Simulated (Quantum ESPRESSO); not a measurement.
# Atoms in LuAsO₄

LuAsO₄, tetragonal, space group I4₁/amd (No. 141); a = 6.913 Å and c = 6.202 Å. This is the relaxed structure, by PBEsol with D3(BJ) dispersion in Quantum ESPRESSO.

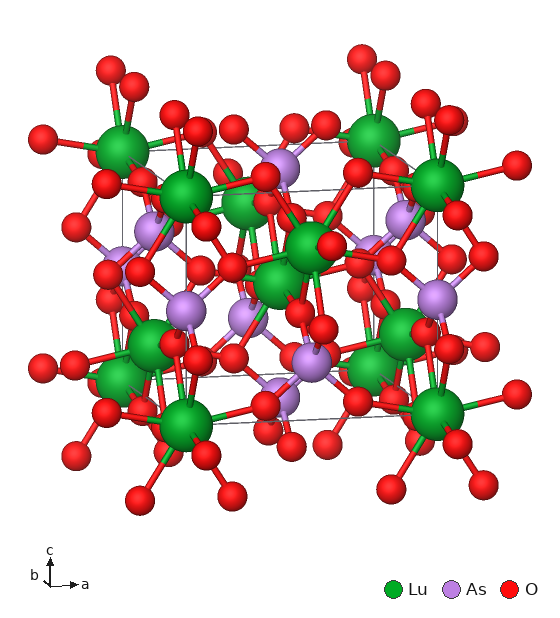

The frame is the conventional cell. Atoms beyond the cell are drawn where they complete the neighbours of those inside.

Each Lu has eight O neighbours, four at 2.23 Å and four at 2.36 Å. Each As has four O neighbours, 1.69 Å away, at the corners of a distorted tetrahedron. No two AsO₄ tetrahedra have an atom in common. Each O is bound to one As and two Lu. The bonds link all atoms into one three-dimensional net.

The conventional cell holds 4 formula units in 296.4 Å³, which makes a density of 7.03 g/cm³.

Measured cost: 20 min on 4 MPI ranks of Arm Neoverse V1, shared host (Quantum ESPRESSO's pw.x, cell relaxation, PBEsol+D3(BJ), LuAsO4, 12 atoms, k-mesh 4×4×4, cutoff 1360.6 eV).

[This study's Quantum ESPRESSO runs used version 7.5.]
